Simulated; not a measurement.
# C2H5AlO: one molecule under many settings, part 2 of 2

Gaussian basis; the settings change from run to run. The steps go on from the part before.

### 7 wPBEh/def2-mTZVP

Options: atoms shaken by 0.03 Å, a point charge of 2.00 e beside it, the search for lower states set to off.

The input, in.yaml:

```yaml
crystal:
  periodic: [false, false, false]
  atoms:
    - {symbol: C, position_ang: [-0.301810, 0.961470, -0.656890]}
    - {symbol: O, position_ang: [0.821410, 0.053952, -0.849895]}
    - {symbol: C, position_ang: [0.771179, -0.919103, 0.182965]}
    - {symbol: Al, position_ang: [-0.894563, -0.120828, 0.831664]}
    - {symbol: H, position_ang: [-0.927046, 0.977625, -1.500784]}
    - {symbol: H, position_ang: [0.084578, 1.989324, -0.488514]}
    - {symbol: H, position_ang: [1.684331, -0.880375, 0.705207]}
    - {symbol: H, position_ang: [0.736914, -1.933567, -0.258161]}
    - {symbol: H, position_ang: [-1.943477, -0.241490, 2.088424]}
basis:
  gaussian: {orbitals: def2-mTZVP, point_charges: [{charge: 2.00, position_ang: [4.195, 0.268, 0.235]}]}
hamiltonian: {xc: {name: wPBEh}}
scf: {lower_state_search: off}
```

The run is started by

```console
$ dft run in.yaml --threads 2 --pin off --events-out ev --progress --plain --max-ram 4352MiB
```

Output, cut to the lines that bear on the results:

```text
Functional definition: wPBEh
  name "wPBEh"
  cite "Heyd, Scuseria & Ernzerhof, J. Chem. Phys. 118, 8207 (2003) doi:10.1063/1.1564060"
  cite "Krukau, Vydrov, Izmaylov & Scuseria, J. Chem. Phys. 125, 224106 (2006) doi:10.1063/1.2404663"
  cite "Heyd & Scuseria, J. Chem. Phys. 120, 7274 (2004) doi:10.1063/1.1668634"
  cite "Ernzerhof & Perdew, J. Chem. Phys. 109, 3313 (1998) doi:10.1063/1.476928"
  cite "Perdew, Burke & Ernzerhof, Phys. Rev. Lett. 77, 3865 (1996) doi:10.1103/PhysRevLett.77.3865"
  parent pbe
[...]
991 factors; their error is unknown
113 factors; integrals over basis functions are off by at most 3.7e-7 eV
[...]
mean field -10792.93527327 eV, -396.6330555783 hartree, gradient 2.2e-6 eV, S^2 0.000000; 0 other end points of the search recorded, 0 dependent functions left out
reference -10792.93531627 eV, -396.6330571586 hartree; 19, 19 occupied and 80, 80 virtual orbitals, 991 factors
Total energy: -10792.93531627 eV, -396.6330571586 hartree
Checks for a lower state left out: stability, starts, cluster_reference, orbital_swaps, neighbouring_geometries, increment
```

It took 1.2 s on 2 threads of Arm Neoverse V1, shared host.

### 8 PBEsol/cc-pVTZ-DK

Set apart from the defaults: unrestricted orbitals, D3(BJ) with three-body dispersion.

The input, in.yaml:

```yaml
crystal:
  periodic: [false, false, false]
  atoms:
    - {symbol: C, position_ang: [-0.300068, 0.980332, -0.667378]}
    - {symbol: O, position_ang: [0.806884, 0.073503, -0.848179]}
    - {symbol: C, position_ang: [0.781801, -0.945212, 0.172586]}
    - {symbol: Al, position_ang: [-0.832455, -0.088194, 0.892605]}
    - {symbol: H, position_ang: [-0.934958, 0.986080, -1.561721]}
    - {symbol: H, position_ang: [0.068139, 2.003266, -0.522400]}
    - {symbol: H, position_ang: [1.711744, -0.922079, 0.753668]}
    - {symbol: H, position_ang: [0.708439, -1.938944, -0.285767]}
    - {symbol: H, position_ang: [-1.921025, -0.195154, 2.049487]}
basis:
  gaussian: {orbitals: cc-pVTZ-DK}
magnetization: {spin_polarized: true, initial_magnetization: 0}
hamiltonian: {xc: {name: PBEsol}, dispersion: d3bjatm}
```

Launched as before.

Output:

```text
Functional definition: PBEsol
  name "PBEsol"
  cite "Perdew et al., Phys. Rev. Lett. 100, 136406 (2008) doi:10.1103/PhysRevLett.100.136406"
  cite "Perdew, Burke & Ernzerhof, Phys. Rev. Lett. 77, 3865 (1996) doi:10.1103/PhysRevLett.77.3865"
  parent pbesol
  exchange = pbesol_x
  correlation = pbesol_c
1067 factors; their error is unknown
mean field evaluation 1: about -10763.3853 eV, gradient 4.9e1 eV
mean field evaluation 2: about -10655.0658 eV, gradient 1.3e2 eV
mean field evaluation 4: about -10774.8356 eV, gradient 8.1e0 eV
mean field evaluation 8: about -10775.2243 eV, gradient 1.5e-1 eV
mean field evaluation 16: about -10775.1971 eV, gradient 5.1e-4 eV
mean field -10775.19713695 eV, -395.9811910918 hartree, gradient 4.0e-5 eV, S^2 0.000000; 0 other end points of the search recorded, 0 dependent functions left out
reference -10775.19718369 eV, -395.9811928095 hartree; 19, 19 occupied and 175, 175 virtual orbitals, 1067 factors
Total energy: -10775.25443628 eV, -395.9832968035 hartree
Relativity: scalar
```

Wall time 4.1 s (2 threads of Arm Neoverse V1, shared host).

⟨S²⟩ 0.000.

### 9 B3LYP/def2-TZVPD

This run has charge +1, multiplicity 2, atoms shaken by 0.03 Å, D3(BJ) with three-body dispersion.

The input, in.yaml:

```yaml
crystal:
  periodic: [false, false, false]
  atoms:
    - {symbol: C, position_ang: [-0.278807, 1.006222, -0.648180]}
    - {symbol: O, position_ang: [0.791747, 0.086041, -0.861147]}
    - {symbol: C, position_ang: [0.776369, -0.995484, 0.176759]}
    - {symbol: Al, position_ang: [-0.817337, -0.090432, 0.926090]}
    - {symbol: H, position_ang: [-0.916341, 0.982792, -1.513952]}
    - {symbol: H, position_ang: [0.091916, 1.984100, -0.475861]}
    - {symbol: H, position_ang: [1.668779, -0.919407, 0.758330]}
    - {symbol: H, position_ang: [0.687475, -1.954835, -0.268433]}
    - {symbol: H, position_ang: [-1.898917, -0.176392, 2.085250]}
basis:
  gaussian: {orbitals: def2-TZVPD}
total_charge: 1
magnetization: {spin_polarized: true, initial_magnetization: 1}
hamiltonian: {xc: {name: B3LYP}, dispersion: d3bjatm}
output: {forces: true}
```

The command is unchanged.

Output, cut to the lines that bear on the results:

```text
Functional definition: B3LYP
  name "B3LYP"
  cite "Stephens, Devlin, Chabalowski & Frisch, J. Phys. Chem. 98, 11623 (1994) doi:10.1021/j100096a001"
  cite "Becke, Phys. Rev. A 38, 3098 (1988) doi:10.1103/PhysRevA.38.3098"
  cite "Lee, Yang & Parr, Phys. Rev. B 37, 785 (1988) doi:10.1103/PhysRevB.37.785"
  cite "Vosko, Wilk & Nusair, Can. J. Phys. 58, 1200 (1980) doi:10.1139/p80-159"
[...]
1067 factors; their error is unknown
[...]
mean field -10791.03323581 eV, -396.5631569909 hartree, gradient 4.5e-6 eV, S^2 0.758686; 4 other end points of the search recorded, 0 dependent functions left out
[...]
reference -10791.03348931 eV, -396.5631663071 hartree; 19, 18 occupied and 183, 184 virtual orbitals, 1067 factors
Total energy: -10791.30377200 eV, -396.5730990125 hartree
Atom 0 at    -0.278807     1.006222    -0.648180 Å, force     0.828795     0.194217    -2.032537 eV/Å
Atom 1 at     0.791747     0.086041    -0.861147 Å, force    -2.177497    -0.794882     1.943848 eV/Å
Atom 2 at     0.776369    -0.995484     0.176759 Å, force     0.447236     0.485111     0.095745 eV/Å
Atom 3 at    -0.817337    -0.090432     0.926090 Å, force     0.406284    -0.511396     0.073086 eV/Å
Atom 4 at    -0.916341     0.982792    -1.513952 Å, force    -0.576039     0.167667    -0.351966 eV/Å
Atom 5 at     0.091916     1.984100    -0.475861 Å, force     0.220725     1.194357     0.618456 eV/Å
Atom 6 at     1.668779    -0.919407     0.758330 Å, force     0.707807    -0.061912     0.473987 eV/Å
Atom 7 at     0.687475    -1.954835    -0.268433 Å, force     0.084740    -0.785805    -0.639424 eV/Å
Atom 8 at    -1.898917    -0.176392     2.085250 Å, force     0.057950     0.112642    -0.181194 eV/Å
Dipole moment:    -0.433177     0.029554     0.441917 e Å
```

It took 26 s on 2 threads of Arm Neoverse V1, shared host; peak memory 0.72 GiB.

Largest force 3.025 eV/Å, ⟨S²⟩ 0.759.

### 10 CAM-B3LYP/aug-cc-pVDZ

Options: a grid of angular degree 23, relativity set to none.

The input, in.yaml:

```yaml
crystal:
  periodic: [false, false, false]
  atoms:
    - {symbol: C, position_ang: [-0.300068, 0.980332, -0.667378]}
    - {symbol: O, position_ang: [0.806884, 0.073503, -0.848179]}
    - {symbol: C, position_ang: [0.781801, -0.945212, 0.172586]}
    - {symbol: Al, position_ang: [-0.832455, -0.088194, 0.892605]}
    - {symbol: H, position_ang: [-0.934958, 0.986080, -1.561721]}
    - {symbol: H, position_ang: [0.068139, 2.003266, -0.522400]}
    - {symbol: H, position_ang: [1.711744, -0.922079, 0.753668]}
    - {symbol: H, position_ang: [0.708439, -1.938944, -0.285767]}
    - {symbol: H, position_ang: [-1.921025, -0.195154, 2.049487]}
basis:
  gaussian: {orbitals: aug-cc-pVDZ, final_grid: {core_spheres: 8, valence_spheres: 7, degree: 23}}
hamiltonian: {xc: {name: CAM-B3LYP}, pseudopotentials: {relativity: none}}
output: {forces: true}
```

The command is unchanged.

Output, cut to the lines that bear on the results:

```text
Functional definition: CAM-B3LYP
  name "CAM-B3LYP"
  cite "Yanai, Tew & Handy, Chem. Phys. Lett. 393, 51 (2004) doi:10.1016/j.cplett.2004.06.011"
  cite "Iikura, Tsuneda, Yanai & Hirao, J. Chem. Phys. 115, 3540 (2001) doi:10.1063/1.1383587"
  cite "Becke, Phys. Rev. A 38, 3098 (1988) doi:10.1103/PhysRevA.38.3098"
  cite "Lee, Yang & Parr, Phys. Rev. B 37, 785 (1988) doi:10.1103/PhysRevB.37.785"
  cite "Vosko, Wilk & Nusair, Can. J. Phys. 58, 1200 (1980) doi:10.1139/p80-159"
[...]
  # Exact exchange under (alpha + beta erf(omega r))/r, Becke's under what is left of 1/r.
[...]
1387 factors; integrals over basis functions are off by at most 7.9e-4 eV
661 factors; integrals over basis functions are off by at most 6.1e-6 eV
[...]
mean field -10796.13648012 eV, -396.7506977604 hartree, gradient 4.1e-5 eV, S^2 0.000000; 0 other end points of the search recorded, 0 dependent functions left out
[...]
Total energy: -10796.13665853 eV, -396.7507043168 hartree
Atom 0 at    -0.300068     0.980332    -0.667378 Å, force    -0.176741     0.113094     0.060522 eV/Å
Atom 1 at     0.806884     0.073503    -0.848179 Å, force     0.256406     0.025264    -0.272352 eV/Å
Atom 2 at     0.781801    -0.945212     0.172586 Å, force    -0.038015    -0.134002     0.168191 eV/Å
Atom 3 at    -0.832455    -0.088194     0.892605 Å, force    -0.222551    -0.021856     0.236548 eV/Å
Atom 4 at    -0.934958     0.986080    -1.561721 Å, force    -0.077164    -0.017993    -0.140916 eV/Å
Atom 5 at     0.068139     2.003266    -0.522400 Å, force     0.078468     0.139709     0.020108 eV/Å
Atom 6 at     1.711744    -0.922079     0.753668 Å, force     0.143284     0.024387     0.070448 eV/Å
Atom 7 at     0.708439    -1.938944    -0.285767 Å, force    -0.012348    -0.133278    -0.090583 eV/Å
Atom 8 at    -1.921025    -0.195154     2.049487 Å, force     0.048662     0.004674    -0.051968 eV/Å
Dipole moment:    -0.297164    -0.029390     0.315370 e Å
```

Wall time 3.8 s (2 threads of Arm Neoverse V1, shared host).

Largest force 0.375 eV/Å, dipole 2.09 D.

### 11 All runs side by side

```
                level  charge  multiplicity               geometry  functions  energy (eV)   time
       r2SCAN/cc-pVDZ      -1             2  relaxed, point charge         85   -10796.982  5.5 s
   rPW86-PBE/def2-SVP       0             1                 shaken         85   -10799.140   27 s
      RPBE/def2-TZVPP       0             1                 shaken        205   -10798.767  2.4 s
    BLYP/ANO-RCC-VTZP       0             1                 shaken        194   -10810.938  7.5 s
      BLYP/def2-TZVPD       0             1                 shaken        202   -10796.418   21 s
     wPBEh/def2-mTZVP       0             1   shaken, point charge         99   -10792.935  1.2 s
    PBEsol/cc-pVTZ-DK       0             1                relaxed        194   -10775.254  4.1 s
     B3LYP/def2-TZVPD       1             2                 shaken        202   -10791.304   26 s
CAM-B3LYP/aug-cc-pVDZ       0             1                relaxed        141   -10796.137  3.8 s
```

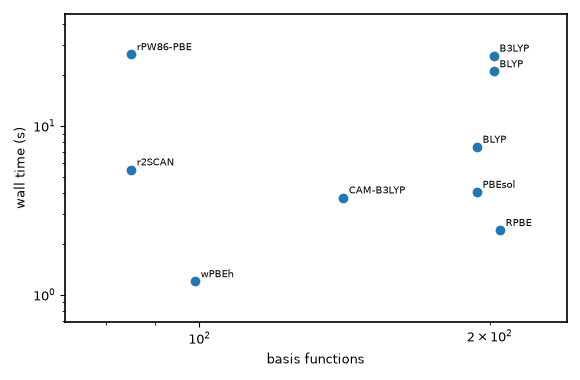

Wall time against the number of basis functions (shared host).

### 12 Results

This closing draws on all 2 parts.

| quantity | value |
| --- | --- |
| runs | 9 |
| quickest | wPBEh/def2-mTZVP, 1.2 s |
| slowest | rPW86-PBE/def2-SVP, 27 s |
| spread of total energies, same state and geometry | 20.9 eV |

**Reading.** Run time spans a factor of 22, from wPBEh/def2-mTZVP to rPW86-PBE/def2-SVP. The jobs differ in tasks and options as well as level. The totals spread over 21 eV; they can't be compared across methods or bases. Some of these runs are scalar-relativistic and others not, which shifts the totals of all-electron atoms past neon by eV; core potentials, where a basis has them, take the core out of the total altogether. At the PBE0-D4/def2-TZVP geometry and in the same state, runs without warnings or point charges leave forces up to 0.37 eV/Å (CAM-B3LYP/aug-cc-pVDZ), against 11.9 eV/Å where the atoms were moved.
